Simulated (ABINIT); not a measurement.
# Run report: CoO, hubbard response calculation (part 1 of 3)

- system: CoO (2 atoms in the cell)
- method: Kohn-Sham DFT of a periodic cell, RPBE, DFT+U, unnamed-code PAW PBE default generated set, frozen core, spin-polarised (ABINIT 10.8.3)

The structure derives from an entry of the Crystallography Open Database.

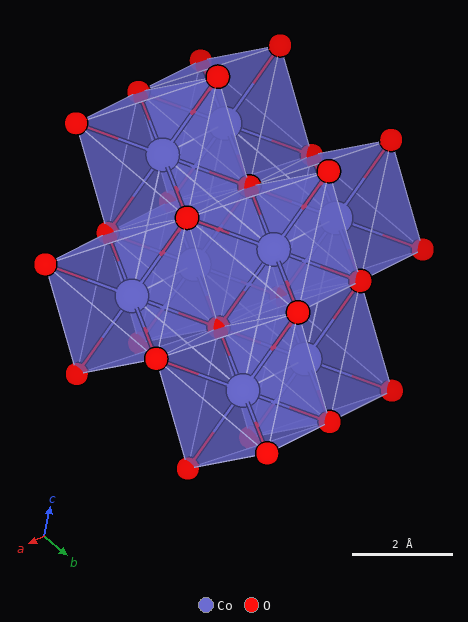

Figure 1. The structure (polyhedral view of the cell of the calculation, seen slightly off an axis; polyhedra are completed across the faces of the cell). An atom can appear more than once, as a periodic image.

The input
```
ndtset 2

pp_dirpath "./"
pseudos "Co.GGA_PBE-dft.xml, O.GGA_PBE-dft.xml"

acell 2.9981051906 2.9981051906 2.9981051906 Angstrom
rprim
    -0.5029844999     0.5029844999     0.7028607157
     0.5029844999    -0.5029844999     0.7028607157
     0.5029844999     0.5029844999    -0.7028607157
ntypat 2
znucl 27 8
natom 2
typat 1 2
xred
            0.0            0.0            0.0
            1/2            1/2            0.0

ecut 14.0
pawecutdg 28.0
pawxcdev 0
pawovlp 30

kptopt 2
ngkpt 6 6 6
nshiftk 1
shiftk 0.0 0.0 0.0

ixc 15

nband 16
occopt 3
tsmear 0.00183747

nsppol 2
spinat
     0.0000000000     0.0000000000     2.0000000000
     0.0000000000     0.0000000000     0.0000000000
nsym 1

usepawu 1
lpawu 2 -1
upawu 0.0 0.0 eV
jpawu 0.0 0.0 eV
dmatpuopt 3

nstep 120
npulayit 4
tolvrs 1.0e-9

prteig 0
prtebands 0
prtden 0
prtwf 0

irdwfk 1
macro_uj 1
pawujat 1
pawujv1 -0.1 eV
pawujv2 0.1 eV
```

File gs.abi
```
pp_dirpath "./"
pseudos "Co.GGA_PBE-dft.xml, O.GGA_PBE-dft.xml"

acell 2.9981051906 2.9981051906 2.9981051906 Angstrom
rprim
    -0.5029844999     0.5029844999     0.7028607157
     0.5029844999    -0.5029844999     0.7028607157
     0.5029844999     0.5029844999    -0.7028607157
ntypat 2
znucl 27 8
natom 2
typat 1 2
xred
            0.0            0.0            0.0
            1/2            1/2            0.0

ecut 14.0
pawecutdg 28.0
pawxcdev 0
pawovlp 30

kptopt 2
ngkpt 6 6 6
nshiftk 1
shiftk 0.0 0.0 0.0

ixc 15

nband 16
occopt 3
tsmear 0.00183747

nsppol 2
spinat
     0.0000000000     0.0000000000     2.0000000000
     0.0000000000     0.0000000000     0.0000000000
nsym 1

usepawu 1
lpawu 2 -1
upawu 0.0 0.0 eV
jpawu 0.0 0.0 eV
dmatpuopt 3

nstep 120
npulayit 4
tolvrs 1.0e-9

prteig 0
prtebands 0
prtden 0
```

Machine: 1 thread of Arm Neoverse V2, 112 GiB of memory available, shared host.

Launched with:
```bash
abinit gs.abi > log 2>&1
ln -s gso_WFK runi_DS1_WFK
ln -s gso_WFK runi_DS2_WFK
abinit run.abi > log 2>&1
lruj runo_DS1_LRUJ.nc runo_DS2_LRUJ.nc > lruj.log 2>&1
```

What the program printed
```
.Version 10.8.3 of ABINIT
 DATASET    1 : space group P1 (#  1); Bravais aP (primitive triclinic)
================================================================================
 Values of the parameters that define the memory need for DATASET  1.
     intxc =       0    ionmov =       0      iscf =      17    lmnmax =      31
     lnmax =       9     mgfft =      20  mpssoang =       4    mqgrid =    3001
     natom =       2  nloc_mem =       2    nspden =       2   nspinor =       1
    nsppol =       2      nsym =       1    n1xccc =       1    ntypat =       2
    occopt =       3   xclevel =       2
       mpw =         330          nfft =        8000          nkpt =         112
 PAW method is used; the additional fine FFT grid is defined by:
   mgfftf=        30    nfftf =     27000
================================================================================
================================================================================

 DATASET    2 : space group P1 (#  1); Bravais aP (primitive triclinic)
================================================================================
 Values of the parameters that define the memory need for DATASET  2.
     intxc =       0    ionmov =       0      iscf =      17    lmnmax =      31
     lnmax =       9     mgfft =      20  mpssoang =       4    mqgrid =    3001
     natom =       2  nloc_mem =       2    nspden =       2   nspinor =       1
    nsppol =       2      nsym =       1    n1xccc =       1    ntypat =       2
    occopt =       3   xclevel =       2
       mpw =         330          nfft =        8000          nkpt =         112
 PAW method is used; the additional fine FFT grid is defined by:
   mgfftf=        30    nfftf =     27000
================================================================================
================================================================================

--------------------------------------------------------------------------------
------------- Echo of variables that govern the present computation ------------
--------------------------------------------------------------------------------
 -outvars: echo values of preprocessed input variables --------
            acell      5.6655977069E+00  5.6655977069E+00  5.6655977069E+00 Bohr
              amu      5.89332000E+01  1.59994000E+01
         atvshift1      -0.00367   -0.00367   -0.00367   -0.00367   -0.00367
                        -0.00367   -0.00367   -0.00367   -0.00367   -0.00367
                         0.00000    0.00000    0.00000    0.00000    0.00000
                         0.00000    0.00000    0.00000    0.00000    0.00000
         atvshift2       0.00367    0.00367    0.00367    0.00367    0.00367
                         0.00367    0.00367    0.00367    0.00367    0.00367
                         0.00000    0.00000    0.00000    0.00000    0.00000
                         0.00000    0.00000    0.00000    0.00000    0.00000
           diemix      4.50000000E-01
        dmatpuopt           3
             ecut      1.40000000E+01 Hartree
           irdwfk           1
                       outvar_i_n : Printing only first  50 k-points.
              ixc          15
           jdtset        1    2
                       outvar_i_n : Printing only first  50 k-points.
           kptopt           2
         kptrlatt        6    0    0      0    6    0      0    0    6
          kptrlen      3.39935862E+01
            lpawu           2      -1
         macro_uj        1
            natom           2
            nband          16
        natvshift        5
           ndtset           2
            ngfft          20      20      20
          ngfftdg          30      30      30
             nkpt         112
         npulayit           4
           nspden           2
           nsppol           2
            nstep         120
             nsym           1
           ntypat           2
                       prtocc : prtvol=0, do not print more k-points.
                       1.000000  1.000000  1.000000  1.000000  1.000000  1.000000
                       1.000000  1.000000  1.000000  1.000000  1.000000  1.000000
                       0.000000  0.000000  0.000000  0.000000
                       1.000000  1.000000  1.000000  1.000000  1.000000  1.000000
                       1.000000  1.000000  1.000000  1.000000  1.000000  1.000000
                       0.000000  0.000000  0.000000  0.000000
                       1.000000  1.000000  1.000000  1.000000  1.000000  1.000000
                       1.000000  1.000000  1.000000  1.000000  1.000000  1.000000
                       0.000000  0.000000  0.000000  0.000000
                       1.000000  1.000000  1.000000  1.000000  1.000000  1.000000
                       1.000000  1.000000  1.000000  1.000000  1.000000  1.000000
                       0.000000  0.000000  0.000000  0.000000
                       1.000000  1.000000  1.000000  1.000000  1.000000  1.000000
                       1.000000  1.000000  1.000000  1.000000  1.000000  1.000000
                       0.000000  0.000000  0.000000  0.000000
                       1.000000  1.000000  1.000000  1.000000  1.000000  1.000000
                       1.000000  1.000000  1.000000  1.000000  1.000000  1.000000
                       0.000000  0.000000  0.000000  0.000000
                       1.000000  1.000000  1.000000  1.000000  1.000000  1.000000
                       1.000000  1.000000  1.000000  1.000000  1.000000  1.000000
                       0.000000  0.000000  0.000000  0.000000
                       1.000000  1.000000  1.000000  1.000000  1.000000  1.000000
                       1.000000  1.000000  1.000000  1.000000  1.000000  1.000000
                       0.000000  0.000000  0.000000  0.000000
                       1.000000  1.000000  1.000000  1.000000  1.000000  1.000000
                       1.000000  1.000000  1.000000  1.000000  1.000000  1.000000
                       0.000000  0.000000  0.000000  0.000000
                       1.000000  1.000000  1.000000  1.000000  1.000000  1.000000
                       1.000000  1.000000  1.000000  1.000000  1.000000  1.000000
                       0.000000  0.000000  0.000000  0.000000
                       1.000000  1.000000  1.000000  1.000000  1.000000  1.000000
                       1.000000  1.000000  1.000000  1.000000  1.000000  1.000000
                       0.000000  0.000000  0.000000  0.000000
                       1.000000  1.000000  1.000000  1.000000  1.000000  1.000000
                       1.000000  1.000000  1.000000  1.000000  1.000000  1.000000
                       0.000000  0.000000  0.000000  0.000000
                       1.000000  1.000000  1.000000  1.000000  1.000000  1.000000
                       1.000000  1.000000  1.000000  1.000000  1.000000  1.000000
                       0.000000  0.000000  0.000000  0.000000
                       1.000000  1.000000  1.000000  1.000000  1.000000  1.000000
                       1.000000  1.000000  1.000000  1.000000  1.000000  1.000000
                       0.000000  0.000000  0.000000  0.000000
                       1.000000  1.000000  1.000000  1.000000  1.000000  1.000000
                       1.000000  1.000000  1.000000  1.000000  1.000000  1.000000
                       0.000000  0.000000  0.000000  0.000000
                       1.000000  1.000000  1.000000  1.000000  1.000000  1.000000
                       1.000000  1.000000  1.000000  1.000000  1.000000  1.000000
                       0.000000  0.000000  0.000000  0.000000
                       1.000000  1.000000  1.000000  1.000000  1.000000  1.000000
                       1.000000  1.000000  1.000000  1.000000  1.000000  1.000000
                       0.000000  0.000000  0.000000  0.000000
                       1.000000  1.000000  1.000000  1.000000  1.000000  1.000000
                       1.000000  1.000000  1.000000  1.000000  1.000000  1.000000
                       0.000000  0.000000  0.000000  0.000000
                       1.000000  1.000000  1.000000  1.000000  1.000000  1.000000
                       1.000000  1.000000  1.000000  1.000000  1.000000  1.000000
                       0.000000  0.000000  0.000000  0.000000
                       1.000000  1.000000  1.000000  1.000000  1.000000  1.000000
                       1.000000  1.000000  1.000000  1.000000  1.000000  1.000000
                       0.000000  0.000000  0.000000  0.000000
                       1.000000  1.000000  1.000000  1.000000  1.000000  1.000000
                       1.000000  1.000000  1.000000  1.000000  1.000000  1.000000
                       0.000000  0.000000  0.000000  0.000000
                       1.000000  1.000000  1.000000  1.000000  1.000000  1.000000
                       1.000000  1.000000  1.000000  1.000000  1.000000  1.000000
                       0.000000  0.000000  0.000000  0.000000
                       1.000000  1.000000  1.000000  1.000000  1.000000  1.000000
                       1.000000  1.000000  1.000000  1.000000  1.000000  1.000000
                       0.000000  0.000000  0.000000  0.000000
                       1.000000  1.000000  1.000000  1.000000  1.000000  1.000000
                       1.000000  1.000000  1.000000  1.000000  1.000000  1.000000
                       0.000000  0.000000  0.000000  0.000000
                       1.000000  1.000000  1.000000  1.000000  1.000000  1.000000
                       1.000000  1.000000  1.000000  1.000000  1.000000  1.000000
                       0.000000  0.000000  0.000000  0.000000
                       1.000000  1.000000  1.000000  1.000000  1.000000  1.000000
                       1.000000  1.000000  1.000000  1.000000  1.000000  1.000000
                       0.000000  0.000000  0.000000  0.000000
                       1.000000  1.000000  1.000000  1.000000  1.000000  1.000000
                       1.000000  1.000000  1.000000  1.000000  1.000000  1.000000
                       0.000000  0.000000  0.000000  0.000000
                       1.000000  1.000000  1.000000  1.000000  1.000000  1.000000
                       1.000000  1.000000  1.000000  1.000000  1.000000  1.000000
                       0.000000  0.000000  0.000000  0.000000
                       1.000000  1.000000  1.000000  1.000000  1.000000  1.000000
                       1.000000  1.000000  1.000000  1.000000  1.000000  1.000000
                       0.000000  0.000000  0.000000  0.000000
                       1.000000  1.000000  1.000000  1.000000  1.000000  1.000000
                       1.000000  1.000000  1.000000  1.000000  1.000000  1.000000
                       0.000000  0.000000  0.000000  0.000000
                       1.000000  1.000000  1.000000  1.000000  1.000000  1.000000
                       1.000000  1.000000  1.000000  1.000000  1.000000  1.000000
                       0.000000  0.000000  0.000000  0.000000
                       1.000000  1.000000  1.000000  1.000000  1.000000  1.000000
                       1.000000  1.000000  1.000000  1.000000  1.000000  1.000000
                       0.000000  0.000000  0.000000  0.000000
                       1.000000  1.000000  1.000000  1.000000  1.000000  1.000000
                       1.000000  1.000000  1.000000  1.000000  1.000000  1.000000
                       0.000000  0.000000  0.000000  0.000000
                       1.000000  1.000000  1.000000  1.000000  1.000000  1.000000
                       1.000000  1.000000  1.000000  1.000000  1.000000  1.000000
                       0.000000  0.000000  0.000000  0.000000
                       1.000000  1.000000  1.000000  1.000000  1.000000  1.000000
                       1.000000  1.000000  1.000000  1.000000  1.000000  1.000000
                       0.000000  0.000000  0.000000  0.000000
                       1.000000  1.000000  1.000000  1.000000  1.000000  1.000000
                       1.000000  1.000000  1.000000  1.000000  1.000000  1.000000
                       0.000000  0.000000  0.000000  0.000000
                       1.000000  1.000000  1.000000  1.000000  1.000000  1.000000
                       1.000000  1.000000  1.000000  1.000000  1.000000  1.000000
                       0.000000  0.000000  0.000000  0.000000
                       1.000000  1.000000  1.000000  1.000000  1.000000  1.000000
                       1.000000  1.000000  1.000000  1.000000  1.000000  1.000000
                       0.000000  0.000000  0.000000  0.000000
                       1.000000  1.000000  1.000000  1.000000  1.000000  1.000000
                       1.000000  1.000000  1.000000  1.000000  1.000000  1.000000
                       0.000000  0.000000  0.000000  0.000000
                       1.000000  1.000000  1.000000  1.000000  1.000000  1.000000
                       1.000000  1.000000  1.000000  1.000000  1.000000  1.000000
                       0.000000  0.000000  0.000000  0.000000
                       1.000000  1.000000  1.000000  1.000000  1.000000  1.000000
                       1.000000  1.000000  1.000000  1.000000  1.000000  1.000000
                       0.000000  0.000000  0.000000  0.000000
                       1.000000  1.000000  1.000000  1.000000  1.000000  1.000000
                       1.000000  1.000000  1.000000  1.000000  1.000000  1.000000
                       0.000000  0.000000  0.000000  0.000000
                       1.000000  1.000000  1.000000  1.000000  1.000000  1.000000
                       1.000000  1.000000  1.000000  1.000000  1.000000  1.000000
                       0.000000  0.000000  0.000000  0.000000
                       1.000000  1.000000  1.000000  1.000000  1.000000  1.000000
                       1.000000  1.000000  1.000000  1.000000  1.000000  1.000000
                       0.000000  0.000000  0.000000  0.000000
                       1.000000  1.000000  1.000000  1.000000  1.000000  1.000000
                       1.000000  1.000000  1.000000  1.000000  1.000000  1.000000
                       0.000000  0.000000  0.000000  0.000000
                       1.000000  1.000000  1.000000  1.000000  1.000000  1.000000
                       1.000000  1.000000  1.000000  1.000000  1.000000  1.000000
                       0.000000  0.000000  0.000000  0.000000
                       1.000000  1.000000  1.000000  1.000000  1.000000  1.000000
```

Cost: the ABINIT run behind this (2 atoms in its input) needed 4.6 min (wall time) on one thread of Arm Neoverse V2. The machine was shared with other jobs, which can slow a run.
